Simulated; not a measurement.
**Phonons of ScC (Fm-3m) against volume**

Aim: how the phonons of ScC (Fm-3m) shift with volume, and the thermal expansion that follows.

Program: an electronic-structure code. Level of theory: DFT PBEsol, scalar-relativistic, plane waves, PAW; PAW set soft_1. Results are calculated unless marked as measured.

## Step 1: The structure

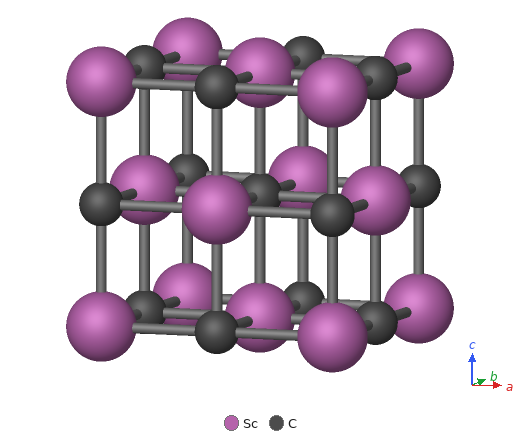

The cell as given, slightly off an axis (scandium purple, carbon dark grey). This picture shows the conventional cell, with its axes. Some periodic images of atoms are drawn too.

Coordinates:

```cif
data_structure
_symmetry_space_group_name_H-M 'P 1'
_symmetry_Int_Tables_number 1
_cell_length_a 3.2761
_cell_length_b 3.2761
_cell_length_c 3.2761
_cell_angle_alpha 60.000
_cell_angle_beta 60.000
_cell_angle_gamma 60.000
_cell_volume 24.86
loop_
_atom_site_label
_atom_site_type_symbol
_atom_site_fract_x
_atom_site_fract_y
_atom_site_fract_z
_atom_site_occupancy
Sc1 Sc 0.00000 0.00000 0.00000 1
C2 C 0.50000 0.50000 0.50000 1
```

## Step 2: The dispersion

The cell comes from relaxations at this level that are not shown. Stability and thermal properties need the whole zone. Linear response on a 4×4×4 q mesh gives force constants as far as a supercell of that size would.

The input, input.yaml:

```yaml
crystal:
  lattice:
    - [0.0, 2.3165593159, 2.3165593159]
    - [2.3165593159, 0.0, 2.3165593159]
    - [2.3165593159, 2.3165593159, 0.0]
  atoms:
    - { symbol: Sc, position: [0.0, 0.0, 0.0] }
    - { symbol: C, position: [0.5, 0.5, 0.5] }
kpoints:
  mp_grid: { grid: [16, 16, 16] }
hamiltonian:
  xc: pbesol
  pseudopotentials: { kind: paw, paw: { folder: soft_1 }, xc_functional: pbe }
scf:
  occupations: { method: methfessel_paxton, width: 0.2 }
output:
  eigenvalues: true
phonons:
  method: dfpt
  qmesh: [4, 4, 4]
  temperatures: { t_max: 1000, t_step: 50 }
  qpath:
    path:
      - [[0.0, 0.0, 0.0], [0.5, 0.0, 0.5], [0.625, 0.25, 0.625]]
      - [[0.375, 0.375, 0.75], [0.0, 0.0, 0.0], [0.5, 0.5, 0.5], [0.5, 0.25, 0.75], [0.5, 0.0, 0.5]]
    npoints: 10
```

Started as:

```console
> dft run input.yaml --threads 4 --pin off --max-ram 10240MiB --backend cpu --events-out ev --progress --plain --runs-dir out
```

Numbers of over 12 decimals in the logs are rounded to 6 here.

What it wrote:

```text
Engine: dft, aarch64-unknown-linux-gnu
Pseudopotentials: kind: paw
Pseudopotential: Sc, paw, valence charge 11, recommended cutoff 420 eV (normal), soft_1/Sc.paw
Pseudopotential: C, paw, valence charge 4, recommended cutoff 420 eV (normal), soft_1/C.paw
Functional definition: PBEsol
  exchange = pbesol_x
  correlation = pbesol_c
Crystal: 2 atoms, lattice volume = 24.863 Å³
Basis set: ecut = 420 eV, 531 PW (Γ), exchange–correlation on 48×48×48 points (8 copies of the dense FFT grid, shifted against one another)
Bands: 12, of which v1, the nominal top of the filled ones, is band 8 counted from 1 (7 counted from 0)
Symmetry: 48 space group operations
k-points: 145 of 4096
Non-local potential: Sc, projectors of the file, l = 0: 3, l = 1: 2, l = 2: 3, l = 3: 1
Non-local potential: C, projectors of the file, l = 0: 2, l = 1: 2, l = 2: 1
PAW form: soft (Blöchl's): semilocal exchange-correlation on the pseudo side does not see the compensation charge
PAW frozen core: Sc, regenerated for the run's functional, and the local potential with it (the file was generated under x = pbe(κ = 0.804, μ = 0.219515), c = pbe(β = 0.066725))
PAW frozen core: C, regenerated for the run's functional, and the local potential with it (the file was generated under x = pbe(κ = 0.804, μ = 0.219515), c = pbe(β = 0.066725))
PAW one-centre angular grid: Sc, 590 points (default); XC on 64 Gauss nodes
PAW one-centre angular grid: C, 110 points (default); XC on 64 Gauss nodes
Initial density: superposition of atomic densities (chi_scale 0.1, normalization cell, long waves kept (reshape's long-wave potential 0.00 eV rms))
Initial wavefunctions: pseudopotential atomic-orbital guess
Functional: x = pbesol(κ = 0.804, μ = 0.123457), c = pbesol(β = 0.046)
SCF iter   1: F=—  HF=-2358.641723 eV  |F-HF|=—  |Δ(HF+E_count)|=         —  Δρ=5.14e-2  dr2=9.29e-1  ethr=3.10e-3  ⟨swp⟩=3.8  Hψ=7546  notcnv=0
preconditioner: auto → none  [metal: Δε(μ)=0.031 eV  Ē_g=18.680 eV  σ=0.200 eV  W_gap=0.13  n_scr=8 (ndim 8)  ℏωp=26.9 eV  f_vac=0.000  D(μ)=1.30/eV (n_scr^D=14)  sad-step TF]
SCF iter   2: F=—  HF=-2358.539452 eV  |F-HF|=—  |Δ(HF+E_count)|=   1.02e-1  S|Δr|=    0.00e0  Δρ=3.41e-2  dr2=4.19e-1  ethr=3.10e-3  ⟨swp⟩=1.0  Hψ=2901  notcnv=0
SCF iter   3: F=—  HF=-2358.450003 eV  |F-HF|=—  |Δ(HF+E_count)|=   8.94e-2  S|Δr|=    0.00e0  Δρ=2.99e-3  dr2=1.06e-3  ethr=2.79e-3  ⟨swp⟩=2.0  Hψ=2840  notcnv=0
SCF iter   4: F=—  HF=-2358.449998 eV  |F-HF|=—  |Δ(HF+E_count)|=   5.36e-6  S|Δr|=    0.00e0  Δρ=4.50e-4  dr2=2.13e-5  ethr=7.08e-6  ⟨swp⟩=2.3  Hψ=3223  notcnv=0
SCF iter   5: F=—  HF=-2358.450031 eV  |F-HF|=—  |Δ(HF+E_count)|=   3.34e-5  S|Δr|=    0.00e0  Δρ=6.17e-5  dr2=4.26e-7  ethr=1.42e-7  ⟨swp⟩=2.6  Hψ=2205  notcnv=0
SCF iter   6: F=—  HF=-2358.450032 eV  |F-HF|=—  |Δ(HF+E_count)|=   1.15e-6  S|Δr|=    0.00e0  Δρ=4.09e-6  dr2=4.38e-9  ethr=2.84e-9  ⟨swp⟩=2.7  Hψ=2684  notcnv=0  defer=7
SCF iter   7: F=—  HF=-2358.450032 eV  |F-HF|=—  |Δ(HF+E_count)|=  5.23e-11  S|Δr|=    0.00e0  Δρ=3.06e-7  dr2=1.06e-11  ethr=2.92e-11  ⟨swp⟩=2.0  Hψ=2168  notcnv=0  defer=7
SCF iter   8: F=-2358.450032 eV  HF=-2358.450032 eV  |F-HF|=4.55e-13  |Δ(HF+E_count)|=  4.55e-12  S|Δr|=    0.00e0  Δρ=2.24e-8  dr2=1.36e-13  ethr=1.00e-12  ⟨swp⟩=4.8  Hψ=5692  notcnv=0
SCF 1 converged in 8 iterations: F = -2358.450032 eV  dr2 = 1.36e-13
  greatest PAW one-centre occupation: 0.998 electrons in one spin orbital (limit 2), on the Sc atom at site 0 (counted from 0), in its partial waves of l = 0
phonons: the bands overlap, so this run is a metal and interpolates without the dipole-dipole term. If the crystal is really an insulator or semiconductor, its LO-TO splitting is missing
NSCF: frozen V_eff on 145 k-points
NSCF: frozen V_eff on 349 k-points
DFPT response loops at q = (0, 0, 0) (fractional): preconditioner auto → Kerker (q_TF=auto, 2.508 Å⁻¹) (partly filled bands, converged f_vac=0.000); β = 1.00, the filter's whole step (`scf.mixing.beta` (0.50) is not read by the response loops under this deck's `scf.mixing.preconditioner`; to damp them name `kerker` or `kerker_dos`, under which they read `scf.mixing.beta`, and type it under 1.00, their step now; both keys bind the ground state too); Broyden in place of MSR1
NSCF: frozen V_eff on 4352 k-points
DFPT response loops at q = (0, 0, 0.25) (fractional): mixed as the last ones told, above
NSCF: frozen V_eff on 2196 k-points
DFPT response loops at q = (0, 0, -0.5) (fractional): mixed as the last ones told, above
NSCF: frozen V_eff on 2320 k-points
DFPT response loops at q = (0, 0.25, 0.25) (fractional): mixed as the last ones told, above
NSCF: frozen V_eff on 8192 k-points
DFPT response loops at q = (0, 0.25, -0.5) (fractional): mixed as the last ones told, above
NSCF: frozen V_eff on 4352 k-points
DFPT response loops at q = (0, 0.25, -0.25) (fractional): mixed as the last ones told, above
NSCF: frozen V_eff on 1242 k-points
DFPT response loops at q = (0, -0.5, -0.5) (fractional): mixed as the last ones told, above
NSCF: frozen V_eff on 2320 k-points
DFPT response loops at q = (0.25, -0.5, -0.25) (fractional): mixed as the last ones told, above
SCF converged after 8 iterations
Stability not checked: this state was not tested for a lower state beside it, because cold or Methfessel-Paxton smearing, or corrected tetrahedra, fill the levels in a way that the test cannot read (fill_not_monotonic; see scf.lower_state_search)
Free energy (F): -2358.450032 eV
Harris-Foulkes:  -2358.450032 eV  (|F-HF|=4.55e-13)
Internal energy: -2358.451448 eV  (E = F + TS)
E sigma→0 (E₀):  -2358.450386 eV
Entropy (-TS):   0.001416 eV (0.708 meV/atom)
Fermi energy:    10.568247 eV
--- Per-component energies (eV) ---
  E_band       = -113.813484
  E_kinetic    = 292.197466
  E_local      = -765.109716  (includes V_loc(G=0)·N_el)
  E_nonlocal   = 165.933647
  E_hartree    = 267.471638
  E_xc         = -132.326492
  E_vxc        = -163.624730  (∫ρ·V_xc dr)
  E_paw        = -1061.643872  (= ΣΔE_a)
  E_vpaw       = -178.153488  (= ΣTr[D̂ρ^β])
  E_aug_tail   = 0.000056  (compensation charges beyond the density's cutoff)
  E_ewald      = -1125.124302
  E_core_change = 0.150126  (= ΣΔE_core)
  E_smearing   = 0.001416  (= −TS)
  E_closure    = -0.000000  (closes the sum)
  Σ components = -2358.450032   (vs F -2358.450032, Δ=0.00e0)
--- Band table (eV; the first three rows and the last of 145) ---
  k-point 0: bands = [... 4 lower, 0.2338, 12.7825, 12.7825, 12.7825, 13.6860, 13.6860, 13.6860, 14.8382]
  k-point 1: bands = [... 4 lower, 0.3094, 12.2960, 12.4296, 12.4296, 13.8136, 13.8136, 13.9730, 15.1911]
  k-point 2: bands = [... 4 lower, 0.5304, 11.4034, 11.7935, 11.7935, 14.0486, 14.0486, 14.3407, 15.9645]
  k-point 144: bands = [... 4 lower, 2.4818, 9.2032, 9.2032, 9.5371, 15.2443, 15.2443, 16.6899, 17.6644]
--- Phonons (Γ-DFPT): 2 representative perturbations + reference (Σ response iterations 7) ---
  ASR residual: 1.469e-5 → 0.000e0 eV/Å²; symmetrization residual: 1.377e-7 eV/Å²
  ASR residual per site (eV/Å²): 2.99e-6 1.47e-5
  Γ frequencies (cm⁻¹): 0.00 0.00 0.00 445.68 445.68 445.68
--- Phonons (arbitrary-q DFPT): 8 irreducible q on the 4×4×4 mesh ---
  q = [0.0000, 0.0000, 0.0000] (star 1, of the zone-centre solve; hermiticity 3.98e-8, symmetrization 3.97e-13): -0.00 -0.00 0.00 445.68 445.68 445.68
  q = [0.0000, 0.0000, 0.2500] (star 8, 2 solved perturbations on 2176 of 4096 k-point pairs; hermiticity 7.08e-8, symmetrization 2.81e-13): 158.61 158.61 235.02 392.17 392.17 456.50
  q = [0.0000, 0.0000, -0.5000] (star 4, 2 solved perturbations on 1098 of 4096 k-point pairs; hermiticity 5.37e-14, symmetrization 2.15e-13): 241.73 241.73 291.44 375.02 375.02 490.89
  q = [0.0000, 0.2500, 0.2500] (star 6, 4 solved perturbations in 3616 linear systems a pass and spin channel, the states on 1160 of 4096 k-point pairs; hermiticity 1.38e-7, symmetrization 7.28e-14): 145.46 145.46 270.42 413.07 435.78 435.78
  q = [0.0000, 0.2500, -0.5000] (star 24, 4 solved perturbations in 12544 linear systems a pass and spin channel, the states on 4096 of 4096 k-point pairs; hermiticity 3.69e-8, symmetrization 2.53e-14): 227.12 255.75 307.99 385.58 398.51 474.34
  q = [0.0000, 0.2500, -0.2500] (star 12, 4 solved perturbations in 6672 linear systems a pass and spin channel, the states on 2176 of 4096 k-point pairs; hermiticity 1.20e-7, symmetrization 2.77e-14): 224.94 243.29 279.30 334.68 431.26 453.36
  q = [0.0000, -0.5000, -0.5000] (star 3, 4 solved perturbations in 1940 linear systems a pass and spin channel, the states on 621 of 4096 k-point pairs; hermiticity 1.39e-7, symmetrization 2.40e-14): 219.29 219.29 339.73 426.81 426.81 481.33
  q = [0.2500, -0.5000, -0.2500] (star 6, 4 solved perturbations in 3498 linear systems a pass and spin channel, the states on 1160 of 4096 k-point pairs; hermiticity 1.32e-7, symmetrization 6.80e-14): 241.65 281.91 281.91 329.77 441.05 441.05
  sum rule: each row above includes the acoustic sum rule's correction from the zone centre's row sums; it moved no ω² by more than (0.58 cm⁻¹)²
  mesh force constants: q→R imaginary residual 2.90e-18; ASR residual 1.469e-5 → 0.000e0 eV/Å²; symmetrization residual 1.421e-14 eV/Å²
  interpolated dispersion: 62 rows × 6 modes
  density of states and harmonic sums: on the 24×24×24 q-mesh, interpolated from the force constants of a 4×4×4 supercell (no non-analytic term)
  largest difference from the sums on the solved wave vectors: F 1.12e-2 eV, S 1.52e-5 and C_V 4.04e-6 eV/K
  zero-point energy: 0.122199 eV/cell   skipped modes (ω ≤ 0): 3   left out of the sums: 3.62e-5 of the cell's modes: C_V's classical limit lies that fraction below 3 k_B per atom; for a crystal, a wire or a layer, F and S can be off by more, and a phonons.interpolated_qmesh denser along its periods is the remedy for the sampling
```

Run time: 4.2 min. Hardware: 4 threads of Arm Neoverse V1, shared host; peak memory 3 GiB; 16 min of CPU time.

In the SCF lines HF is the Harris–Foulkes energy and dr2 the Hartree energy of the density residual, in eV; the loop may stop once dr2 is under the threshold and the program's other checks hold. Hψ counts applications of the Hamiltonian.

This step gave:

```yaml
volume_per_atom: 12.43 Å³
gap_on_the_k_mesh: 0 eV
sum_rule_residual_before_enforcement: 1.47e-5 eV/Å²
lowest_frequency_on_the_path: 0 cm⁻¹
point_group: m-3m
highest_frequency_on_the_path_or_at_a_solved_wavevector: 490.9 cm⁻¹
mean_frequency: 328.5 cm⁻¹
debye_temperature_second_moment: 638 K
logarithmic_mean_frequency: 310.2 cm⁻¹
highest_optical_mode_at_the_zone_centre_no_lo_to_term: 445.7 cm⁻¹
lowest_optical_zone_centre_mode: 445.7 cm⁻¹
lowest_mode_on_the_q_mesh_acoustic_modes_at_gamma_apart: 145.5 cm⁻¹
zero_point_energy_per_atom: 61.1 meV
heat_capacity_at_300_k: 20.16 J/(mol atoms K)
vibrational_entropy_at_300_k: 17.64 J/(mol atoms K)
```

Frequencies (cm⁻¹) solved at each irreducible wavevector; negative means imaginary. Frequencies by wavevector, by row:

```
q in reciprocal lattice units  star  mode 1  mode 2  mode 3  mode 4  mode 5  mode 6
                        0 0 0     1       0       0       0   445.7   445.7   445.7
                     0 0 0.25     8   158.6   158.6     235   392.2   392.2   456.5
                     0 0 -0.5     4   241.7   241.7   291.4     375     375   490.9
                  0 0.25 0.25     6   145.5   145.5   270.4   413.1   435.8   435.8
                  0 0.25 -0.5    24   227.1   255.8     308   385.6   398.5   474.3
                 0 0.25 -0.25    12   224.9   243.3   279.3   334.7   431.3   453.4
                  0 -0.5 -0.5     3   219.3   219.3   339.7   426.8   426.8   481.3
              0.25 -0.5 -0.25     6   241.7   281.9   281.9   329.8   441.1   441.1
```

Symmetry leaves 8 wavevectors to solve. The lowest mode among them, the acoustic zeros apart, lies at q = (0, 0.25, 0.25) and is real, 145 cm⁻¹.

## Step 3: Relaxing at another volume, volume ratio 0.97

The volume is scaled by 0.97 and held; symmetry leaves nothing to relax, so this is a single point. The modes can then be followed against volume.

input.yaml, the sections that differ from step 2:

```yaml
crystal:
  lattice:
    - [0.0, 2.2931581269, 2.2931581269]
    - [2.2931581269, 0.0, 2.2931581269]
    - [2.2931581269, 2.2931581269, 0.0]
  atoms:
    - { symbol: Sc, position: [0.0, 0.0, 0.0] }
    - { symbol: C, position: [0.5, 0.5, 0.5] }
output:
  forces: true
  stress: true
  eigenvalues: true
  write_density: true
  write_potential: true
  elf: true
  volumetric_format: npy
# kpoints, hamiltonian, scf: as in step 2
# phonons: removed
```

What it wrote:

```text
[...]
Crystal: 2 atoms, lattice volume = 24.117 Å³
Basis set: ecut = 420 eV, 459 PW (Γ), exchange–correlation on 48×48×48 points (8 copies of the dense FFT grid, shifted against one another)
Bands: 12, of which v1, the nominal top of the filled ones, is band 8 counted from 1 (7 counted from 0)
Symmetry: 48 space group operations
[...]
k-points: 145 of 4096
[...]
--- Band table (eV; the first three rows and the last of 145) ---
  k-point 0: bands = [... 4 lower, 0.5516, 13.2455, 13.2455, 13.2455, 14.1473, 14.1473, 14.1473, 15.3548]
  k-point 1: bands = [... 4 lower, 0.6306, 12.7433, 12.8775, 12.8775, 14.2807, 14.2807, 14.4492, 15.7219]
  k-point 2: bands = [... 4 lower, 0.8616, 11.8324, 12.2188, 12.2188, 14.5254, 14.5254, 14.8344, 16.5246]
  k-point 144: bands = [... 4 lower, 2.8537, 9.6058, 9.6058, 9.9145, 15.7718, 15.7718, 17.2922, 18.3435]
[key lines of the parts left out:]
SCF converged after 6 iterations
Free energy (F): -2358.438001 eV
Fermi energy:    10.968426 eV
P = ⅓ Tr σ = 5.3028 GPa (53.028 kbar)
```

Wall time 0.99 s (4 threads); peak memory 0.32 GiB; 3.4 s of CPU time.

This step gave:

```
pressure        : 5.303 GPa
volume per atom : 12.06 Å³
```

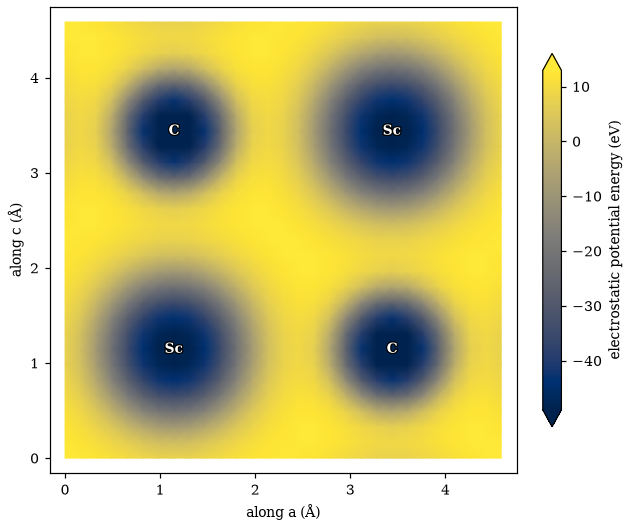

Electrostatic potential energy in the ac plane of the conventional cell at fractional y = 0.000, with atoms of Sc and C within 0.2 Å of it. With pseudopotentials it is smooth inside the atoms' cores, unlike the true potential. The map starts off the cell's origin, so that atoms lie inside it.

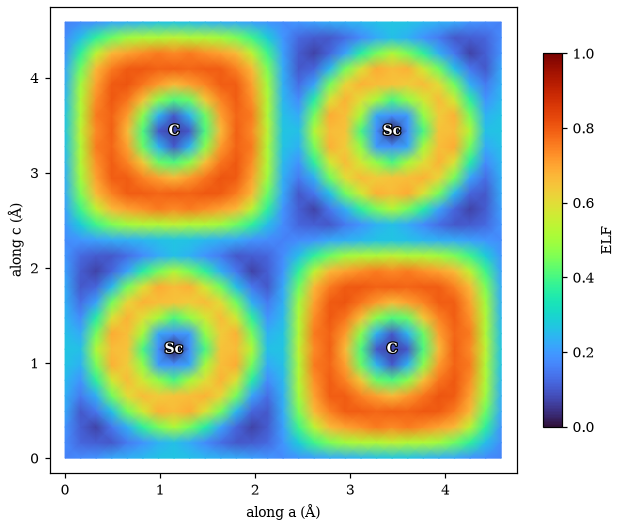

ELF in the ac plane of the conventional cell at fractional y = 0.000, with atoms of Sc and C within 0.2 Å of it. It is the smooth field of the valence electrons, not physical close to the nuclei. The map starts off the cell's origin, so that atoms lie inside it.

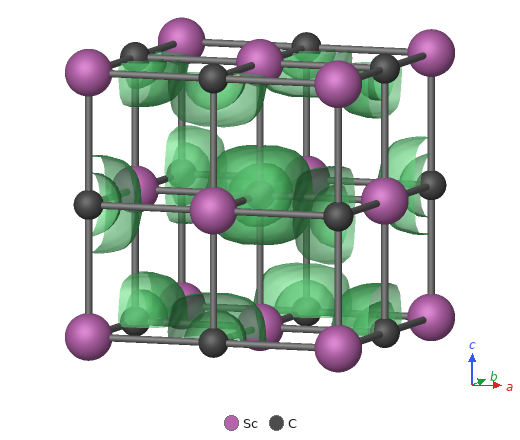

Surface of ELF = 0.73.

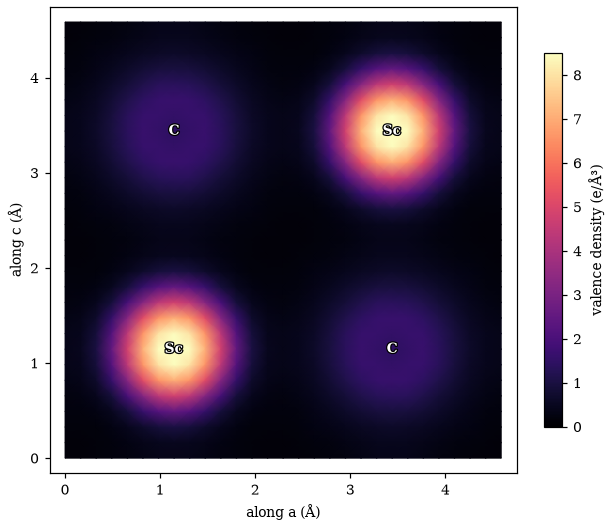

Valence density in the ac plane of the conventional cell at fractional y = 0.000, with atoms of Sc and C within 0.2 Å of it. It is the smooth field of the valence electrons, not physical close to the nuclei. The map starts off the cell's origin, so that atoms lie inside it.

The run ends at a pressure of 5.30 GPa.

## Step 4: Phonons at the other volume, volume ratio 0.97

The phonons are repeated at this volume on the same k and q meshes.

input.yaml, the sections that differ from step 3:

```yaml
output:
  eigenvalues: true
phonons:
  method: dfpt
  qmesh: [4, 4, 4]
  temperatures: { t_max: 1000, t_step: 50 }
  qpath:
    path:
      - [[0.0, 0.0, 0.0], [0.5, 0.0, 0.5], [0.625, 0.25, 0.625]]
      - [[0.375, 0.375, 0.75], [0.0, 0.0, 0.0], [0.5, 0.5, 0.5], [0.5, 0.25, 0.75], [0.5, 0.0, 0.5]]
    npoints: 10
# crystal, kpoints, hamiltonian, scf: as in step 3
```

What it wrote:

```text
[...]
Crystal: 2 atoms, lattice volume = 24.117 Å³
Basis set: ecut = 420 eV, 459 PW (Γ), exchange–correlation on 48×48×48 points (8 copies of the dense FFT grid, shifted against one another)
Bands: 12, of which v1, the nominal top of the filled ones, is band 8 counted from 1 (7 counted from 0)
Symmetry: 48 space group operations
k-points: 145 of 4096
[...]
SCF iter   1: F=—  HF=-2358.642738 eV  |F-HF|=—  |Δ(HF+E_count)|=         —  Δρ=5.35e-2  dr2=9.61e-1  ethr=3.10e-3  ⟨swp⟩=3.9  Hψ=7602  notcnv=0
[...]
SCF iter   8: F=-2358.438001 eV  HF=-2358.438001 eV  |F-HF|=9.09e-13  |Δ(HF+E_count)|=  1.27e-11  S|Δr|=    0.00e0  Δρ=1.93e-8  dr2=5.73e-14  ethr=1.00e-12  ⟨swp⟩=5.2  Hψ=5966  notcnv=0
SCF 1 converged in 8 iterations: F = -2358.438001 eV  dr2 = 5.73e-14
[...]
NSCF: frozen V_eff on 145 k-points
[...]
SCF converged after 8 iterations
[...]
Free energy (F): -2358.438001 eV
[...]
Internal energy: -2358.439174 eV  (E = F + TS)
E sigma→0 (E₀):  -2358.438294 eV
Entropy (-TS):   0.001174 eV (0.587 meV/atom)
Fermi energy:    10.968452 eV
[...]
--- Band table (eV; the first three rows and the last of 145) ---
  k-point 0: bands = [... 4 lower, 0.5516, 13.2455, 13.2455, 13.2455, 14.1473, 14.1473, 14.1473, 15.3548]
  k-point 1: bands = [... 4 lower, 0.6306, 12.7433, 12.8775, 12.8775, 14.2807, 14.2807, 14.4492, 15.7220]
  k-point 2: bands = [... 4 lower, 0.8616, 11.8324, 12.2188, 12.2188, 14.5254, 14.5254, 14.8344, 16.5247]
  k-point 144: bands = [... 4 lower, 2.8537, 9.6058, 9.6058, 9.9145, 15.7719, 15.7719, 17.2922, 18.3435]
[...]
ASR residual: 1.160e-5 → 0.000e0 eV/Å²; symmetrization residual: 9.853e-7 eV/Å²
  ASR residual per site (eV/Å²): 6.72e-6 1.16e-5
  Γ frequencies (cm⁻¹): 0.00 0.00 0.00 467.48 467.48 467.48
--- Phonons (arbitrary-q DFPT): 8 irreducible q on the 4×4×4 mesh ---
[...]
interpolated dispersion: 62 rows × 6 modes
[...]
```

Wall time 4.1 min (4 threads); peak memory 2.9 GiB.

Numbers from this step:

| Item | Value |
| --- | --- |
| sum-rule residual before enforcement | 1.16e-5 eV/Å² |
| highest frequency on the path or at a solved wavevector | 506.3 cm⁻¹ |
| mean frequency | 343 cm⁻¹ |
| Debye temperature (second moment) | 667 K |
| logarithmic mean frequency | 323.1 cm⁻¹ |
| highest optical mode at the zone centre (no LO-TO term) | 467.5 cm⁻¹ |
| lowest optical zone-centre mode | 467.5 cm⁻¹ |
| lowest mode on the q mesh (acoustic modes at Γ apart) | 145.7 cm⁻¹ |
| zero-point energy per atom | 63.79 meV |
| heat capacity at 300 K | 19.79 J/(mol atoms K) |
| vibrational entropy at 300 K | 16.84 J/(mol atoms K) |

Frequencies (cm⁻¹) solved at each irreducible wavevector; negative means imaginary. Frequencies by wavevector, by row:

```
q in reciprocal lattice units  star  mode 1  mode 2  mode 3  mode 4  mode 5  mode 6
                        0 0 0     1       0       0       0   467.5   467.5   467.5
                     0 0 0.25     8   166.9   166.9     245     412     412   476.3
                     0 0 -0.5     4   256.7   256.7   308.5   394.4   394.4   506.3
                  0 0.25 0.25     6   145.7   145.7   286.9   427.7     459     459
                  0 0.25 -0.5    24   232.5   264.5   317.9   407.6   420.3   493.9
                 0 0.25 -0.25    12   227.2   257.4   295.6   351.9   456.3   468.8
                  0 -0.5 -0.5     3   218.2   218.2   350.4   450.7   450.7   502.9
              0.25 -0.5 -0.25     6   255.6   285.4   285.4   342.4   466.4   466.4
```

The highest optical mode at the zone centre (no LO-TO term) is 467.5 cm⁻¹, +21.8 cm⁻¹ against the base run.

[end of part 1 of 2]

[Logs are printed without paths, hosts, clocks, repeated set-up lines and the standing remarks that a program may print on its own settings, such as how far it seeks lower states.]

[Hosts, paths, dates, database ids (printed as entryN), source tags and the programs' standing remarks are cut or masked in the printed files.]
